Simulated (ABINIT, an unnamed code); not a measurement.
# Quasiparticle gap of Al3BC (P6_3/mmc) in ABINIT

Wanted: ground state, empty states, screening and self-energy for Al3BC (P6_3/mmc).

Program: ABINIT 10.8.3. Level of theory: PBEsol and many-body steps on it, plane waves. Results are calculated unless marked as measured.

### 1. Set-up

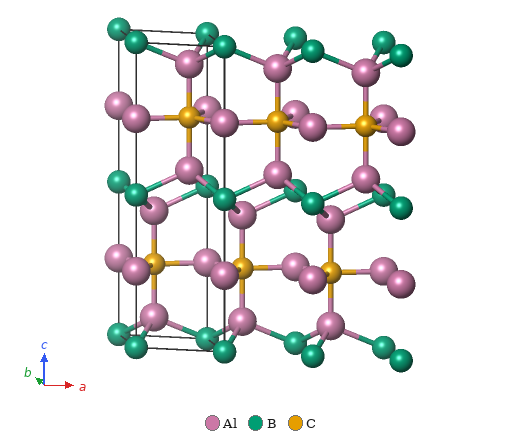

The starting structure, seen slightly off an axis (aluminium pink, boron teal, carbon orange). 3×1×1 cells are drawn. Bonds to atoms that aren't drawn are left out. Some periodic images of atoms are drawn too.

Coordinates:

```cif
data_structure
_symmetry_space_group_name_H-M 'P6_3/mmc'
_symmetry_Int_Tables_number 194
_cell_length_a 3.4812
_cell_length_b 3.4812
_cell_length_c 11.4684
_cell_angle_alpha 90.000
_cell_angle_beta 90.000
_cell_angle_gamma 120.000
_cell_volume 120.36
loop_
_atom_site_label
_atom_site_type_symbol
_atom_site_symmetry_multiplicity
_atom_site_Wyckoff_symbol
_atom_site_fract_x
_atom_site_fract_y
_atom_site_fract_z
_atom_site_occupancy
Al1 Al 4 f 0.66667 0.33333 0.92424 1
Al2 Al 2 b 0.00000 0.00000 0.75000 1
B1 B 2 a 0.00000 0.00000 0.00000 1
C1 C 2 c 0.33333 0.66667 0.25000 1
```

The cell and positions are those that the Materials Project relaxed with its own functionals (PBE, PBE+U or r2SCAN), kept fixed.

### 2. Ground state

This step: ABINIT 10.8.3; DFT, PBEsol, plane waves, norm-conserving pseudopotentials.

The ground-state density comes first.

run.abi

```
acell 3*1.0 Angstrom
rprim 
  3.481176662135 0.000000000017 0.000000000000
  -1.740588331082 3.014787424462 0.000000000000
  0.000000000000 0.000000000000 11.468372060000
ntypat 3
znucl 13 5 6
natom 10
typat 1 1 1 1 1 1 2 2 3 3
xred 
  0.666666666667 0.333333333333 0.924244960000
  0.333333333333 0.666666666667 0.075755040000
  0.333333333333 0.666666666667 0.424244960000
  0.666666666667 0.333333333333 0.575755040000
  0.000000000000 0.000000000000 0.750000000000
  0.000000000000 0.000000000000 0.250000000000
  0.000000000000 0.000000000000 0.000000000000
  0.000000000000 0.000000000000 0.500000000000
  0.333333333333 0.666666666667 0.250000000000
  0.666666666667 0.333333333333 0.750000000000
pp_dirpath "pseudos"
pseudos "Al.upf, B.upf, C.upf"
ecut 37
ngkpt 6 6 2
nshiftk 1
shiftk 0 0 0
kptopt 1
chksymbreak 0
nband 25
occopt 1
tolvrs 1e-10
nstep 60
prtwf 0
optforces 0
optstress 0
indata_prefix "in"
outdata_prefix "out"
tmpdata_prefix "tmp"
```

Started as:

```
OMP_NUM_THREADS=1 mpirun -n 4 abinit run.abi > log
```

Numbers of over 12 decimals in the logs are rounded to 6 here.

The program printed:

```text
.Version 10.8.3 of ABINIT. v10.8.2 released Aug 2026.

 Symmetries : space group P6_3/m m c (#194); Bravais hP (primitive hexag.)
================================================================================
 Values of the parameters that define the memory need of the present run
     intxc =       0    ionmov =       0      iscf =       7    lmnmax =       6
     lnmax =       6     mgfft =     120  mpssoang =       3    mqgrid =    5935
     natom =      10  nloc_mem =       1    nspden =       1   nspinor =       1
    nsppol =       1      nsym =      24    n1xccc =    2501    ntypat =       3
    occopt =       1   xclevel =       2
-    mband =          25        mffmem =           1         mkmem =           4
       mpw =        8811          nfft =      192000          nkpt =          14
================================================================================
  Rough estimation (10% accuracy) of disk space for files :
================================================================================

--------------------------------------------------------------------------------
------------- Echo of variables that govern the present computation ------------
--------------------------------------------------------------------------------
 -outvars: echo values of preprocessed input variables --------
            acell      1.8897261259E+00  1.8897261259E+00  1.8897261259E+00 Bohr

      chksymbreak           0
             ecut      3.70000000E+01 Hartree
-          fftalg         312

              ixc     -116133
              kpt      0.00000000E+00  0.00000000E+00  0.00000000E+00
                       1.66666667E-01  0.00000000E+00  0.00000000E+00
                       3.33333333E-01  0.00000000E+00  0.00000000E+00
                       5.00000000E-01  0.00000000E+00  0.00000000E+00
                       1.66666667E-01  1.66666667E-01  0.00000000E+00
                       3.33333333E-01  1.66666667E-01  0.00000000E+00
                       3.33333333E-01  3.33333333E-01  0.00000000E+00
                       0.00000000E+00  0.00000000E+00  5.00000000E-01
                       1.66666667E-01  0.00000000E+00  5.00000000E-01
                       3.33333333E-01  0.00000000E+00  5.00000000E-01
                       5.00000000E-01  0.00000000E+00  5.00000000E-01
[...]
kptrlatt        6    0    0      0    6    0      0    0    2
          kptrlen      3.94708229E+01
P           mkmem           4
            natom          10
            nband          25
            ngfft          40      40     120
             nkpt          14
            nstep          60
             nsym          24
           ntypat           3
              occ      2.000000  2.000000  2.000000  2.000000  2.000000  2.000000
                       2.000000  2.000000  2.000000  2.000000  2.000000  2.000000
                       2.000000  2.000000  2.000000  2.000000  0.000000  0.000000
                       0.000000  0.000000  0.000000  0.000000  0.000000  0.000000
                       0.000000
        optforces           0
        optstress           0
            prtwf           0
            rprim      3.4811766621E+00  1.7000000000E-11  0.0000000000E+00
[...]
spgroup         194

           tolvrs      1.00000000E-10

             xred      6.6666666667E-01  3.3333333333E-01  9.2424496000E-01
[...]
znucl       13.00000    5.00000    6.00000

================================================================================

 chkinp: Checking input parameters for consistency.

================================================================================
== DATASET  1 ==================================================================
-   mpi_nproc: 4, omp_nthreads: 1 (-1 if OMP is not activated)

--- !DatasetInfo
iteration_state: {dtset: 1, }
dimensions: {natom: 10, nkpt: 14, mband: 25, nsppol: 1, nspinor: 1, nspden: 1, mpw: 8811, }
cutoff_energies: {ecut:  37.0, pawecutdg:  -1.0, }
electrons: {nelect:   3.20000000E+01, charge:   0.00000000E+00, occopt:   1.00000000E+00, tsmear:   1.00000000E-02, }

 Real(R)+Recip(G) space primitive vectors, cartesian coordinates (Bohr,Bohr^-1):
 R(1)=  6.5784705  0.0000000  0.0000000  G(1)=  0.1520110  0.0877636  0.0000000
 R(2)= -3.2892352  5.6971226  0.0000000  G(2)=  0.0000000  0.1755272  0.0000000
 R(3)=  0.0000000  0.0000000 21.6720823  G(3)=  0.0000000  0.0000000  0.0461423
 Unit cell volume ucvol=  8.1223394E+02 bohr^3
 Angles (23,13,12)=  9.00000000E+01  9.00000000E+01  1.20000000E+02 degrees

 getcut: wavevector=  0.0000  0.0000  0.0000  ngfft=  40  40 120
         ecut(hartree)=     37.000   => boxcut(ratio)=   2.02216

--- Pseudopotential description ------------------------------------------------
- Al Generated using ONCVPSP code by D. R. Hamann
- 13.00000   3.00000  180301                  znucl, zion, pspdat
12 -116133 2 -1 1876                          pspcod,pspxc,lmax,lloc,mmax
     nproj     2     2     2
  pspatm : epsatm=    0.68509285
         --- l  ekb(1:nproj) -->
[...]
pspatm: atomic psp has been read  and splines computed

- B Generated using ONCVPSP code by D. R. Hamann
-  5.00000   3.00000  180301                  znucl, zion, pspdat
12 -116133 1 -1 1534                          pspcod,pspxc,lmax,lloc,mmax
     nproj     2     2     0
  pspatm : epsatm=    3.20154509
         --- l  ekb(1:nproj) -->
[...]
pspatm: atomic psp has been read  and splines computed

- C Generated using ONCVPSP code by D. R. Hamann
-  6.00000   4.00000  180301                  znucl, zion, pspdat
12 -116133 1 -1 1248                          pspcod,pspxc,lmax,lloc,mmax
     nproj     2     2     0
  pspatm : epsatm=    4.34909242
         --- l  ekb(1:nproj) -->
[...]
pspatm: atomic psp has been read  and splines computed

   6.14778627E+02                                ecore*ucvol(ha*bohr**3)
--------------------------------------------------------------------------------

_setup2: Arith. and geom. avg. npw (full set) are    8729.736    8729.704

================================================================================

--- !BeginCycle
iteration_state: {dtset: 1, }
solver: {iscf: 7, nstep: 60, nline: 4, wfoptalg: 0, }
tolerances: {tolvrs: 1.00E-10, }

     iter   Etot(hartree)      deltaE(h)  residm     vres2
 ETOT  1  -31.373909254927    -3.137E+01 4.383E-02 2.137E+03
 ETOT  2  -31.641805734382    -2.679E-01 2.389E-02 1.205E+03
 ETOT  3  -31.832700357595    -1.909E-01 5.975E-03 2.055E+01
 ETOT  4  -31.836003080589    -3.303E-03 3.286E-03 3.074E+00
 ETOT  5  -31.836194301587    -1.912E-04 8.034E-04 2.838E-02
 ETOT  6  -31.836196951478    -2.650E-06 3.341E-04 6.809E-03
 ETOT  7  -31.836197499363    -5.479E-07 2.741E-04 2.068E-05
 ETOT  8  -31.836197503587    -4.224E-09 1.277E-04 1.487E-06
 ETOT  9  -31.836197503683    -9.672E-11 1.081E-04 1.681E-09
 ETOT 10  -31.836197503685    -1.190E-12 5.835E-05 3.213E-11

 At SCF step   10       vres2   =  3.21E-11 < tolvrs=  1.00E-10 =>converged.

--- !ResultsGS
iteration_state: {dtset: 1, }
comment   : Summary of ground state results
lattice_vectors:
- [  6.5784705,   0.0000000,   0.0000000, ]
- [ -3.2892352,   5.6971226,   0.0000000, ]
- [  0.0000000,   0.0000000,  21.6720823, ]
lattice_lengths: [   6.57847,    6.57847,   21.67208, ]
lattice_angles: [ 90.000,  90.000, 120.000, ] # degrees, (23, 13, 12)
lattice_volume:   8.1223394E+02
convergence: {deltae: -1.190E-12, res2:  3.213E-11, residm:  5.835E-05, diffor:  0.000E+00, }
etotal    :  -3.18361975E+01
entropy   :   0.00000000E+00
fermie    :   2.93545183E-01
cartesian_stress_tensor: null
pressure_GPa: null
xred      :
- [  6.6667E-01,   3.3333E-01,   9.2424E-01, Al]
- [  3.3333E-01,   6.6667E-01,   7.5755E-02, Al]
- [  3.3333E-01,   6.6667E-01,   4.2424E-01, Al]
- [  6.6667E-01,   3.3333E-01,   5.7576E-01, Al]
- [  0.0000E+00,   0.0000E+00,   7.5000E-01, Al]
- [  0.0000E+00,   0.0000E+00,   2.5000E-01, Al]
- [  0.0000E+00,   0.0000E+00,   0.0000E+00,  B]
- [  0.0000E+00,   0.0000E+00,   5.0000E-01,  B]
- [  3.3333E-01,   6.6667E-01,   2.5000E-01,  C]
- [  6.6667E-01,   3.3333E-01,   7.5000E-01,  C]
cartesian_forces: null
force_length_stats: {min: null, max: null, mean: null, }

 Integrated electronic density in atomic spheres:
 ------------------------------------------------
 Atom  Sphere_radius  Integrated_density
[...]
================================================================================

 ----iterations are completed or convergence reached----

 Mean square residual over all n,k,spin=   71.230E-08; max=  58.350E-06
 reduced coordinates (array xred) for   10 atoms
[...]
0.000000000000      0.000000000000      0.250000000000
       0.000000000000      0.000000000000      0.000000000000
       0.000000000000      0.000000000000      0.500000000000
       0.333333333333      0.666666666667      0.250000000000
       0.666666666667      0.333333333333      0.750000000000
 rms dE/dt=  0.0000E+00; max dE/dt=  0.0000E+00; dE/dt below (all hartree)
    1       0.000000000000      0.000000000000      0.000000000000
    2       0.000000000000      0.000000000000      0.000000000000
    3       0.000000000000      0.000000000000      0.000000000000
    4       0.000000000000      0.000000000000      0.000000000000
    5       0.000000000000      0.000000000000      0.000000000000
    6       0.000000000000      0.000000000000      0.000000000000
    7       0.000000000000      0.000000000000      0.000000000000
    8       0.000000000000      0.000000000000      0.000000000000
    9       0.000000000000      0.000000000000      0.000000000000
   10       0.000000000000      0.000000000000      0.000000000000

 cartesian coordinates (angstrom) at end:
[...]
6      0.000000     0.000000     2.867093
    7      0.000000     0.000000     0.000000
    8      0.000000     0.000000     5.734186
    9     -9.67e-12     2.009858     2.867093
   10      1.740588     1.004929     8.601279
 length scales=  1.889726125908  1.889726125908  1.889726125908 bohr
              =  1.000000000000  1.000000000000  1.000000000000 angstroms
 prteigrs : about to open file out_EIG
 Fermi (or HOMO) energy (hartree) =   0.29355   Average Vxc (hartree)=  -0.38531
 Eigenvalues (hartree) for nkpt=  14  k points:
 kpt#   1, nband= 25, wtk=  0.01389, kpt=  0.0000  0.0000  0.0000 (reduced coord)
  -0.21121   -0.19755   -0.13511   -0.08729    0.00253    0.11062    0.14653    0.21120
   0.21120    0.21288    0.21288    0.27080    0.28866    0.28866    0.29355    0.29355
   0.35271    0.42115    0.43645    0.43645    0.44296    0.44584    0.44584    0.49233
   0.50911
 prteigrs : prtvol=0 or 1, do not print more k-points.

--- !EnergyTerms
iteration_state     : {dtset: 1, }
comment             : Components of total free energy in Hartree
kinetic             :  1.79113137695825E+01
hartree             :  4.00306785598984E+00
xc                  : -1.34117534248033E+01
Ewald energy        : -3.23175126535286E+01
psp_core            :  7.56898468262311E-01
local_psp           : -1.08032906522912E+01
non_local_psp       :  2.02507913310385E+00
total_energy        : -3.18361975036846E+01
total_energy_eV     : -8.66307066876099E+02
band_energy         :  2.74885921183195E+00

== END DATASET(S) ==============================================================
================================================================================

 -outvars: echo values of variables after computation  --------
           etotal     -3.1836197504E+01
            nband          25
             nkpt          14
          spgroup         194
 [... the other variables as echoed above ...]

 Calculation completed.
```

The job ended after 40 s (4 MPI ranks of Arm Neoverse V1, shared host; peak memory 0.47 GiB).

Numbers from this step:

| Quantity | Value |
| --- | --- |
| total energy | -866.3071 eV |
| gap | 0.3706 eV |
| k of the valence top | 0, 0, 0 |
| k of the conduction bottom | 0.5, 0, 0 |
| least direct gap | 1.610 eV |

The gap is indirect, with the least direct gap 1.24 eV higher.

(Continued in part 2 of 3.)

[Paths, hosts, dates, memory and timing lines, banners, echoed tables and standing remarks are left out of the program output.]

[Logs are printed without paths, hosts, clocks, repeated set-up lines and the standing remarks that a program may print on its own settings, such as how far it seeks lower states.]

[Runs of the session that timed out or met a known fault of the program may be left out.]

[Hosts, paths, dates, database ids (printed as entryN), source tags and the programs' standing remarks are cut or masked in the printed files.]

[G0W0 gaps are taken among the corrected bands and points alone; a level outside them can change the order at an edge.]

[Where the unnamed code stands beside ABINIT at settings called matched, ABINIT's density can come from a denser mesh and the files from another edition; pairs whose starting gaps differed by over 0.03 eV were left out, so agreement reads better than it is.]
